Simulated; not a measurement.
# C₁₁H₁₄OTi: a spread of methods and bases

Aim: run C₁₁H₁₄OTi under a spread of inputs, and see what each costs and gives.

The runs use an electronic-structure code, Gaussian basis; the settings change from run to run.

### 1 The molecule

An earlier PBE0-D4 in a triple-zeta def2 set relaxation fixed the geometry.

SMILES `[CH3][Ti]12345678([OH])([C@H]9[C@@H]1[C@@H]2[C@@H]3[C@H]94)[C@H]1[C@@H]5[C@@H]6[C@@H]7[C@H]18`, 27 atoms, charge 0, spin multiplicity 1.

Atoms are counted from 1 here; the program's logs count them from 0.

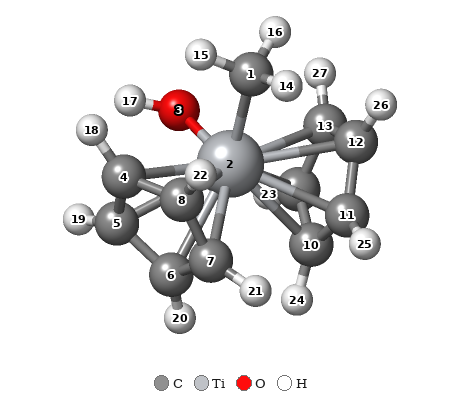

The structure; carbon grey, titanium light grey, oxygen red, hydrogen white; atoms are numbered from 1 in the order of the file.

### 2 PBE0/def2-TZVPP

Options: D3(BJ) with three-body dispersion, high accuracy.

The input, in.yaml:

```yaml
crystal:
  periodic: [false, false, false]
  atoms:
    - {symbol: C, position_ang: [-1.024941, -1.913716, -0.364318]}
    - {symbol: Ti, position_ang: [-0.170833, -0.029221, 0.278932]}
    - {symbol: O, position_ang: [-1.132837, 0.023799, 1.870413]}
    - {symbol: C, position_ang: [-2.066240, 0.929764, -0.869384]}
    - {symbol: C, position_ang: [-1.448980, 1.974922, -0.165315]}
    - {symbol: C, position_ang: [-0.154247, 2.149482, -0.685697]}
    - {symbol: C, position_ang: [0.013576, 1.228528, -1.747167]}
    - {symbol: C, position_ang: [-1.161363, 0.469851, -1.851905]}
    - {symbol: C, position_ang: [1.647897, 0.145458, 1.827162]}
    - {symbol: C, position_ang: [2.118331, 0.599821, 0.581857]}
    - {symbol: C, position_ang: [2.106424, -0.492302, -0.313834]}
    - {symbol: C, position_ang: [1.626003, -1.616156, 0.382762]}
    - {symbol: C, position_ang: [1.339457, -1.220932, 1.703856]}
    - {symbol: H, position_ang: [-0.592640, -2.323419, -1.281060]}
    - {symbol: H, position_ang: [-2.098167, -1.782274, -0.521360]}
    - {symbol: H, position_ang: [-0.883683, -2.636758, 0.441816]}
    - {symbol: H, position_ang: [-2.037540, 0.337692, 1.836810]}
    - {symbol: H, position_ang: [-3.047092, 0.521346, -0.677538]}
    - {symbol: H, position_ang: [-1.863815, 2.517162, 0.671105]}
    - {symbol: H, position_ang: [0.565004, 2.880803, -0.352939]}
    - {symbol: H, position_ang: [0.894237, 1.123061, -2.360551]}
    - {symbol: H, position_ang: [-1.342052, -0.330150, -2.551620]}
    - {symbol: H, position_ang: [1.481532, 0.752099, 2.703844]}
    - {symbol: H, position_ang: [2.440586, 1.603511, 0.353367]}
    - {symbol: H, position_ang: [2.410101, -0.473271, -1.349088]}
    - {symbol: H, position_ang: [1.494802, -2.604395, -0.026563]}
    - {symbol: H, position_ang: [0.886480, -1.834726, 2.466437]}
basis:
  gaussian: {orbitals: def2-TZVPP}
hamiltonian: {xc: {name: PBE0}, dispersion: d3bjatm}
accuracy: high
output: {forces: true}
```

Started as:

```bash
dft run in.yaml --threads 11 --pin off --events-out ev --progress --plain --max-ram 166912MiB --backend cuda --devices 0, --max-vram 75GiB
```

The log of the run (excerpt; [...] marks lines left out):

```text
Functional definition: PBE0
  name "PBE0"
  cite "Adamo & Barone, J. Chem. Phys. 110, 6158 (1999) doi:10.1063/1.478522"
  cite "Perdew, Burke & Ernzerhof, Phys. Rev. Lett. 77, 3865 (1996) doi:10.1103/PhysRevLett.77.3865"
  parent pbe
[...]
11472 factors; integrals over basis functions are off by at most 2.0e-7 eV
[...]
mean field -36783.16012319 eV, -1351.7562020058 hartree, gradient 7.5e-8 eV, S^2 0.000000; 0 other end points of the search recorded, 0 dependent functions left out
[...]
reference -36783.16012757 eV, -1351.7562021667 hartree; 55, 55 occupied and 577, 577 virtual orbitals, 11472 factors
Total energy: -36784.05227446 eV, -1351.7889879603 hartree
Atom 0 at    -1.024941    -1.913716    -0.364318 Å, force    -0.020415    -0.035498    -0.009413 eV/Å
Atom 1 at    -0.170833    -0.029221     0.278932 Å, force     0.019184     0.006836    -0.017879 eV/Å
Atom 2 at    -1.132837     0.023799     1.870413 Å, force    -0.114488     0.032507     0.026472 eV/Å
Atom 3 at    -2.066240     0.929764    -0.869384 Å, force    -0.016854     0.003351     0.001874 eV/Å
Atom 4 at    -1.448980     1.974922    -0.165315 Å, force    -0.013885     0.001555     0.009613 eV/Å
Atom 5 at    -0.154247     2.149482    -0.685697 Å, force     0.014275     0.013781     0.000691 eV/Å
Atom 6 at     0.013576     1.228528    -1.747167 Å, force     0.008638    -0.000379    -0.009184 eV/Å
[...]
Atom 11 at     1.626003    -1.616156     0.382762 Å, force     0.001965    -0.010237    -0.004658 eV/Å
Atom 12 at     1.339457    -1.220932     1.703856 Å, force    -0.005704    -0.004991     0.012978 eV/Å
Atom 13 at    -0.592640    -2.323419    -1.281060 Å, force    -0.011210     0.009788     0.024839 eV/Å
Atom 14 at    -2.098167    -1.782274    -0.521360 Å, force     0.026841    -0.000655     0.001657 eV/Å
Atom 15 at    -0.883683    -2.636758     0.441816 Å, force     0.000493     0.017096    -0.021092 eV/Å
Atom 16 at    -2.037540     0.337692     1.836810 Å, force     0.098859    -0.030247    -0.002037 eV/Å
Atom 17 at    -3.047092     0.521346    -0.677538 Å, force     0.025646     0.008209    -0.002112 eV/Å
Atom 18 at    -1.863815     2.517162     0.671105 Å, force     0.010098    -0.016693    -0.018771 eV/Å
Atom 19 at     0.565004     2.880803    -0.352939 Å, force    -0.014760    -0.019356    -0.007756 eV/Å
Atom 20 at     0.894237     1.123061    -2.360551 Å, force    -0.019811     0.001365     0.016677 eV/Å
Atom 21 at    -1.342052    -0.330150    -2.551620 Å, force     0.005699     0.018314     0.018934 eV/Å
Atom 22 at     1.481532     0.752099     2.703844 Å, force     0.005665    -0.014992    -0.025396 eV/Å
Atom 23 at     2.440586     1.603511     0.353367 Å, force    -0.010582    -0.025856     0.005493 eV/Å
Atom 24 at     2.410101    -0.473271    -1.349088 Å, force    -0.008938     0.002558     0.027089 eV/Å
Atom 25 at     1.494802    -2.604395    -0.026563 Å, force     0.000697     0.026910     0.009897 eV/Å
Atom 26 at     0.886480    -1.834726     2.466437 Å, force     0.012476     0.016576    -0.022606 eV/Å
Dipole moment:     0.041045     0.311067    -0.216865 e Å
```

Wall time 13 s (1 × H100 with 11 threads of AMD EPYC 7R13, shared host); peak host memory 3.3 GiB.

Largest force 0.122 eV/Å, dipole 1.83 D.

### 3 B2PLYP/cc-pVTZ-DK

This run has multiplicity 3, a point charge of 1.00 e beside it.

Edit in.yaml of step 2 so:

```diff
@@ -31,5 +31,5 @@
 basis:
-  gaussian: {orbitals: def2-TZVPP}
-hamiltonian: {xc: {name: PBE0}, dispersion: d3bjatm}
-accuracy: high
+  gaussian: {orbitals: cc-pVTZ-DK, point_charges: [{charge: 1.00, position_ang: [4.962, 0.613, 0.104]}]}
+magnetization: {spin_polarized: true, initial_magnetization: 2}
+hamiltonian: {xc: {name: B2PLYP}}
 output: {forces: true}
```

Same command.

The log of the run (excerpt; [...] marks lines left out):

```text
Functional definition: B2PLYP
  name "B2PLYP"
  cite "Grimme, J. Chem. Phys. 124, 034108 (2006) doi:10.1063/1.2148954"
  cite "Becke, Phys. Rev. A 38, 3098 (1988) doi:10.1103/PhysRevA.38.3098"
  cite "Lee, Yang & Parr, Phys. Rev. B 37, 785 (1988) doi:10.1103/PhysRevB.37.785"
[...]
3679 factors; integrals over basis functions are off by at most 1.0e-3 eV
[...]
mean field -36888.24341376 eV, -1355.6179417061 hartree, gradient 2.2e-6 eV, S^2 2.012241; 8 other end points of the search recorded, 0 dependent functions left out
17 core orbitals not correlated: weight in the atoms' cores, before any rotation towards them, 1.000 or more for the frozen orbitals, at most 0.000 for the correlated occupied ones
reference -36888.24368200 eV, -1355.6179515639 hartree; 39, 37 occupied and 568, 570 virtual orbitals, 3679 factors
second order -82.54320688 eV of doubles, -0.00000000 eV of singles
[...]
Atom 17 at    -3.047092     0.521346    -0.677538 Å, force     0.055426     0.111131    -0.036839 eV/Å
Atom 18 at    -1.863815     2.517162     0.671105 Å, force     0.030513    -0.064441    -0.116881 eV/Å
Atom 19 at     0.565004     2.880803    -0.352939 Å, force    -0.091233    -0.032913    -0.036632 eV/Å
Atom 20 at     0.894237     1.123061    -2.360551 Å, force    -0.111748     0.024714     0.006134 eV/Å
Atom 21 at    -1.342052    -0.330150    -2.551620 Å, force     0.005928     0.143839    -0.049394 eV/Å
Atom 22 at     1.481532     0.752099     2.703844 Å, force    -0.000880    -0.082263    -0.094981 eV/Å
Atom 23 at     2.440586     1.603511     0.353367 Å, force    -0.323691     0.174946    -0.074757 eV/Å
Atom 24 at     2.410101    -0.473271    -1.349088 Å, force    -0.189616    -0.019183    -0.032374 eV/Å
Atom 25 at     1.494802    -2.604395    -0.026563 Å, force     0.086255     0.086256     0.019044 eV/Å
Atom 26 at     0.886480    -1.834726     2.466437 Å, force     0.057304     0.093010    -0.055931 eV/Å
Dipole moment:    -1.247448    -0.439513    -0.479728 e Å
```

Run time: 27 s. Hardware: 1 × H100 with 11 threads of AMD EPYC 7R13, shared host; peak host memory 8.2 GiB.

Largest force 5.172 eV/Å, dipole 6.76 D, ⟨S²⟩ 2.012.

### 4 HSE06/def2-TZVPD

Set apart from the defaults: charge +1, multiplicity 2, atoms shaken by 0.08 Å, finite nuclei.

The input, in.yaml:

```yaml
crystal:
  periodic: [false, false, false]
  atoms:
    - {symbol: C, position_ang: [-0.855865, -1.892085, -0.396520]}
    - {symbol: Ti, position_ang: [-0.072933, -0.125399, 0.215942]}
    - {symbol: O, position_ang: [-1.001592, 0.070618, 1.906327]}
    - {symbol: C, position_ang: [-1.985848, 0.976423, -0.713864]}
    - {symbol: C, position_ang: [-1.423055, 2.111001, -0.224093]}
    - {symbol: C, position_ang: [-0.134597, 2.198251, -0.614107]}
    - {symbol: C, position_ang: [0.024036, 1.188335, -1.774732]}
    - {symbol: C, position_ang: [-1.151381, 0.524339, -1.912006]}
    - {symbol: C, position_ang: [1.641458, 0.114890, 1.994058]}
    - {symbol: C, position_ang: [2.197678, 0.595411, 0.554213]}
    - {symbol: C, position_ang: [2.007881, -0.477282, -0.224331]}
    - {symbol: C, position_ang: [1.627596, -1.528814, 0.366458]}
    - {symbol: C, position_ang: [1.328994, -1.283086, 1.760232]}
    - {symbol: H, position_ang: [-0.449894, -2.310205, -1.282705]}
    - {symbol: H, position_ang: [-2.259315, -1.678202, -0.459748]}
    - {symbol: H, position_ang: [-0.871353, -2.641668, 0.315536]}
    - {symbol: H, position_ang: [-2.144276, 0.219735, 1.798617]}
    - {symbol: H, position_ang: [-2.912674, 0.506891, -0.715599]}
    - {symbol: H, position_ang: [-1.859681, 2.552619, 0.690204]}
    - {symbol: H, position_ang: [0.466666, 2.800183, -0.320712]}
    - {symbol: H, position_ang: [0.904839, 1.211459, -2.310932]}
    - {symbol: H, position_ang: [-1.207561, -0.263377, -2.610402]}
    - {symbol: H, position_ang: [1.374784, 0.880143, 2.831718]}
    - {symbol: H, position_ang: [2.513212, 1.569927, 0.279975]}
    - {symbol: H, position_ang: [2.436252, -0.525942, -1.460955]}
    - {symbol: H, position_ang: [1.465779, -2.493556, 0.063421]}
    - {symbol: H, position_ang: [0.879432, -1.843367, 2.469433]}
basis:
  gaussian: {orbitals: def2-TZVPD, nuclear_model: gaussian}
total_charge: 1
magnetization: {spin_polarized: true, initial_magnetization: 1}
hamiltonian: {xc: {name: HSE06}}
output: {forces: true}
```

The command is unchanged.

The log of the run:

```text
Functional definition: HSE06
  name "HSE06"
  cite "Heyd, Scuseria & Ernzerhof, J. Chem. Phys. 118, 8207 (2003) doi:10.1063/1.1564060"
  cite "Krukau, Vydrov, Izmaylov & Scuseria, J. Chem. Phys. 125, 224106 (2006) doi:10.1063/1.2404663"
  cite "Heyd & Scuseria, J. Chem. Phys. 120, 7274 (2004) doi:10.1063/1.1668634"
  cite "Ernzerhof & Perdew, J. Chem. Phys. 109, 3313 (1998) doi:10.1063/1.476928"
  cite "Perdew, Burke & Ernzerhof, Phys. Rev. Lett. 77, 3865 (1996) doi:10.1103/PhysRevLett.77.3865"
  parent pbe
  parameter a = 0.25
  parameter omega = 0.11/bohr
  # The whole range is PBE's own exchange, as in plane waves. The composition of these papers is wPBEh.
  exchange = pbe_x - a*pbe_x_sr(omega) + a*exact_x_sr(omega)
  correlation = pbe_c
3302 factors; their error is unknown
340 factors; integrals over basis functions are off by at most 2.1e-7 eV
mean field evaluation 1: about -36730.1474 eV, gradient 9.1e1 eV
mean field evaluation 2: about -36581.3814 eV, gradient 2.2e2 eV
mean field evaluation 4: about -36751.0965 eV, gradient 7.0e1 eV
mean field evaluation 8: about -36767.4893 eV, gradient 2.4e0 eV
mean field evaluation 16: about -36767.5875 eV, gradient 6.1e-1 eV
mean field evaluation 32: about -36767.5886 eV, gradient 3.0e-5 eV
mean field -36767.58855523 eV, -1351.1839574380 hartree, gradient 3.0e-5 eV, S^2 0.766166; 4 other end points of the search recorded, 0 dependent functions left out
the calculation of the forces begins
reference -36767.58862558 eV, -1351.1839600233 hartree; 55, 54 occupied and 566, 567 virtual orbitals, 3302 factors
Total energy: -36767.58862558 eV, -1351.1839600233 hartree
Atom 0 at    -0.855865    -1.892085    -0.396520 Å, force    -3.960687     1.460516    -0.537722 eV/Å
Atom 1 at    -0.072933    -0.125399     0.215942 Å, force    -2.922448     1.976965     2.696024 eV/Å
Atom 2 at    -1.001592     0.070618     1.906327 Å, force    -4.707053     0.330630    -1.794402 eV/Å
Atom 3 at    -1.985848     0.976423    -0.713864 Å, force     0.436092    -1.799374    -5.109643 eV/Å
Atom 4 at    -1.423055     2.111001    -0.224093 Å, force    -1.072536     0.212137     3.960835 eV/Å
Atom 5 at    -0.134597     2.198251    -0.614107 Å, force    -5.741435    -8.103157    -5.867028 eV/Å
Atom 6 at     0.024036     1.188335    -1.774732 Å, force    -0.798203     2.501654     2.535864 eV/Å
Atom 7 at    -1.151381     0.524339    -1.912006 Å, force     0.950594     0.813207     2.508759 eV/Å
Atom 8 at     1.641458     0.114890     1.994058 Å, force     0.529233     1.053253    -3.018356 eV/Å
Atom 9 at     2.197678     0.595411     0.554213 Å, force    -2.232742     0.810047     5.756337 eV/Å
Atom 10 at     2.007881    -0.477282    -0.224331 Å, force     5.755395     3.145864   -10.356336 eV/Å
Atom 11 at     1.627596    -1.528814     0.366458 Å, force    -2.638265    -5.929269     5.488914 eV/Å
Atom 12 at     1.328994    -1.283086     1.760232 Å, force     2.015091     5.523216    -1.525778 eV/Å
Atom 13 at    -0.449894    -2.310205    -1.282705 Å, force    -0.106848    -0.333063    -1.272807 eV/Å
Atom 14 at    -2.259315    -1.678202    -0.459748 Å, force     4.088178    -0.422845    -0.163689 eV/Å
Atom 15 at    -0.871353    -2.641668     0.315536 Å, force     0.063658    -1.644614     1.767900 eV/Å
Atom 16 at    -2.144276     0.219735     1.798617 Å, force     5.250380    -0.721846     0.495951 eV/Å
Atom 17 at    -2.912674     0.506891    -0.715599 Å, force    -1.868585    -0.169550     0.970722 eV/Å
Atom 18 at    -1.859681     2.552619     0.690204 Å, force     0.421896     0.296667    -0.756519 eV/Å
Atom 19 at     0.466666     2.800183    -0.320712 Å, force     7.634924     7.483433     3.303562 eV/Å
Atom 20 at     0.904839     1.211459    -2.310932 Å, force     1.490648    -0.295961    -1.440392 eV/Å
Atom 21 at    -1.207561    -0.263377    -2.610402 Å, force    -1.017238    -0.808253    -0.550109 eV/Å
Atom 22 at     1.374784     0.880143     2.831718 Å, force     0.694827    -1.973437    -1.513765 eV/Å
Atom 23 at     2.513212     1.569927     0.279975 Å, force     0.360667     0.628983    -0.017056 eV/Å
Atom 24 at     2.436252    -0.525942    -1.460955 Å, force    -1.480381     0.239974     3.929481 eV/Å
Atom 25 at     1.465779    -2.493556     0.063421 Å, force     0.164501    -2.100801    -1.386146 eV/Å
Atom 26 at     0.879432    -1.843367     2.469433 Å, force    -1.309666    -2.174377     1.895398 eV/Å
Dipole moment:    -0.074545     0.189832    -0.427965 e Å
```

It took 7 s on 1 × H100 with 11 threads of AMD EPYC 7R13, shared host; peak host memory 1.7 GiB.

Largest force 12.259 eV/Å, ⟨S²⟩ 0.766.

### 5 B97/x2c-TZVPPall

Set apart from the defaults: charge -1, multiplicity 2, atoms shaken by 0.03 Å, a grid of angular degree 23.

The input, in.yaml:

```yaml
crystal:
  periodic: [false, false, false]
  atoms:
    - {symbol: C, position_ang: [-0.978446, -1.942693, -0.340362]}
    - {symbol: Ti, position_ang: [-0.208717, -0.029500, 0.261284]}
    - {symbol: O, position_ang: [-1.134023, 0.007906, 1.860244]}
    - {symbol: C, position_ang: [-2.063439, 0.913200, -0.822318]}
    - {symbol: C, position_ang: [-1.455604, 1.917759, -0.101677]}
    - {symbol: C, position_ang: [-0.182990, 2.115541, -0.653510]}
    - {symbol: C, position_ang: [0.009531, 1.169287, -1.705828]}
    - {symbol: C, position_ang: [-1.162198, 0.473736, -1.879749]}
    - {symbol: C, position_ang: [1.621087, 0.150101, 1.821595]}
    - {symbol: C, position_ang: [2.151351, 0.581129, 0.555821]}
    - {symbol: C, position_ang: [2.052759, -0.522011, -0.285292]}
    - {symbol: C, position_ang: [1.598397, -1.627760, 0.385077]}
    - {symbol: C, position_ang: [1.358362, -1.231672, 1.732582]}
    - {symbol: H, position_ang: [-0.607304, -2.307422, -1.277260]}
    - {symbol: H, position_ang: [-2.094796, -1.764098, -0.473087]}
    - {symbol: H, position_ang: [-0.876113, -2.656024, 0.512104]}
    - {symbol: H, position_ang: [-2.060442, 0.356622, 1.851864]}
    - {symbol: H, position_ang: [-3.088752, 0.485536, -0.692831]}
    - {symbol: H, position_ang: [-1.847260, 2.526932, 0.697632]}
    - {symbol: H, position_ang: [0.568907, 2.851006, -0.356229]}
    - {symbol: H, position_ang: [0.894814, 1.129254, -2.375364]}
    - {symbol: H, position_ang: [-1.356212, -0.324103, -2.569553]}
    - {symbol: H, position_ang: [1.508646, 0.767655, 2.671279]}
    - {symbol: H, position_ang: [2.449366, 1.600047, 0.327757]}
    - {symbol: H, position_ang: [2.425746, -0.444866, -1.361007]}
    - {symbol: H, position_ang: [1.407746, -2.579199, -0.070454]}
    - {symbol: H, position_ang: [0.868736, -1.801281, 2.492487]}
basis:
  gaussian: {orbitals: x2c-TZVPPall, final_grid: {core_spheres: 8, valence_spheres: 7, degree: 23}}
total_charge: -1
magnetization: {spin_polarized: true, initial_magnetization: 1}
hamiltonian: {xc: {name: B97}}
```

Launched as before.

The log of the run (excerpt; [...] marks lines left out):

```text
Functional definition: B97
  name "B97"
  cite "Becke, J. Chem. Phys. 107, 8554 (1997) doi:10.1063/1.475007"
[...]
      + integral(e_c_pw_opposite_spin*poly(b97_u_opposite, cos0, cos1, cos2))
3446 factors; their error is unknown
[...]
mean field -36921.24974330 eV, -1356.8309019442 hartree, gradient 2.8e-5 eV, S^2 0.754556; 7 other end points of the search recorded, 0 dependent functions left out
reference -36921.24978345 eV, -1356.8309034200 hartree; 56, 55 occupied and 576, 577 virtual orbitals, 3446 factors
Total energy: -36921.24978345 eV, -1356.8309034200 hartree
Relativity: scalar
```

Run time: 7 s. Hardware: 1 × H100 with 11 threads of AMD EPYC 7R13, shared host; peak host memory 1.4 GiB.

⟨S²⟩ 0.755.

### 6 wB97M-V/STO-3G

This run has the search for lower states set to light.

The input, in.yaml:

```yaml
crystal:
  periodic: [false, false, false]
  atoms:
    - {symbol: C, position_ang: [-1.024941, -1.913716, -0.364318]}
    - {symbol: Ti, position_ang: [-0.170833, -0.029221, 0.278932]}
    - {symbol: O, position_ang: [-1.132837, 0.023799, 1.870413]}
    - {symbol: C, position_ang: [-2.066240, 0.929764, -0.869384]}
    - {symbol: C, position_ang: [-1.448980, 1.974922, -0.165315]}
    - {symbol: C, position_ang: [-0.154247, 2.149482, -0.685697]}
    - {symbol: C, position_ang: [0.013576, 1.228528, -1.747167]}
    - {symbol: C, position_ang: [-1.161363, 0.469851, -1.851905]}
    - {symbol: C, position_ang: [1.647897, 0.145458, 1.827162]}
    - {symbol: C, position_ang: [2.118331, 0.599821, 0.581857]}
    - {symbol: C, position_ang: [2.106424, -0.492302, -0.313834]}
    - {symbol: C, position_ang: [1.626003, -1.616156, 0.382762]}
    - {symbol: C, position_ang: [1.339457, -1.220932, 1.703856]}
    - {symbol: H, position_ang: [-0.592640, -2.323419, -1.281060]}
    - {symbol: H, position_ang: [-2.098167, -1.782274, -0.521360]}
    - {symbol: H, position_ang: [-0.883683, -2.636758, 0.441816]}
    - {symbol: H, position_ang: [-2.037540, 0.337692, 1.836810]}
    - {symbol: H, position_ang: [-3.047092, 0.521346, -0.677538]}
    - {symbol: H, position_ang: [-1.863815, 2.517162, 0.671105]}
    - {symbol: H, position_ang: [0.565004, 2.880803, -0.352939]}
    - {symbol: H, position_ang: [0.894237, 1.123061, -2.360551]}
    - {symbol: H, position_ang: [-1.342052, -0.330150, -2.551620]}
    - {symbol: H, position_ang: [1.481532, 0.752099, 2.703844]}
    - {symbol: H, position_ang: [2.440586, 1.603511, 0.353367]}
    - {symbol: H, position_ang: [2.410101, -0.473271, -1.349088]}
    - {symbol: H, position_ang: [1.494802, -2.604395, -0.026563]}
    - {symbol: H, position_ang: [0.886480, -1.834726, 2.466437]}
basis:
  gaussian: {orbitals: STO-3G}
hamiltonian: {xc: {name: wB97M-V}}
scf: {lower_state_search: light}
```

Started as:

```bash
dft run in.yaml --threads 11 --pin off --events-out ev --progress --plain --max-ram 166912MiB --backend cpu
```

The log of the run (excerpt; [...] marks lines left out):

```text
Functional definition: wB97M-V
  name "wB97M-V"
  cite "Mardirossian & Head-Gordon, J. Chem. Phys. 144, 214110 (2016) doi:10.1063/1.4952647"
  cite "Becke, J. Chem. Phys. 107, 8554 (1997) doi:10.1063/1.475007"
  cite "Vydrov & Van Voorhis, J. Chem. Phys. 133, 244103 (2010) doi:10.1063/1.3521275"
  # Of w^i u^j: cxij and so on, Table III.
[...]
  gx(w, u) = 1 - cx + cx01*u + cx10*w
  gss(w, u) = css00 + css04*u^4 + css10*w + css20*w^2 + css43*w^4*u^3
  gos(w, u) = cos00 + cos10*w + (cos20 + cos21*u)*w^2 + (cos60 + cos61*u)*w^6
[...]
      + integral(e_c_pw_mod_opposite_spin*gos(b97_w_opposite, b97_u_opposite)) + vv10(b, c)
1312 factors; integrals over basis functions are off by at most 6.5e-5 eV
439 factors; integrals over basis functions are off by at most 1.2e-6 eV
[...]
mean field -36394.97201662 eV, -1337.4905522127 hartree, gradient 5.1e-5 eV, S^2 0.000000; 0 other end points of the search recorded, 0 dependent functions left out
reference -36394.97205801 eV, -1337.4905537338 hartree; 55, 55 occupied and 37, 37 virtual orbitals, 1312 factors
Total energy: -36394.97205801 eV, -1337.4905537338 hartree
```

It took 3.9 s on 11 threads of AMD EPYC 7R13, shared host; peak memory 0.65 GiB.

(Continued in part 2 of 2.)
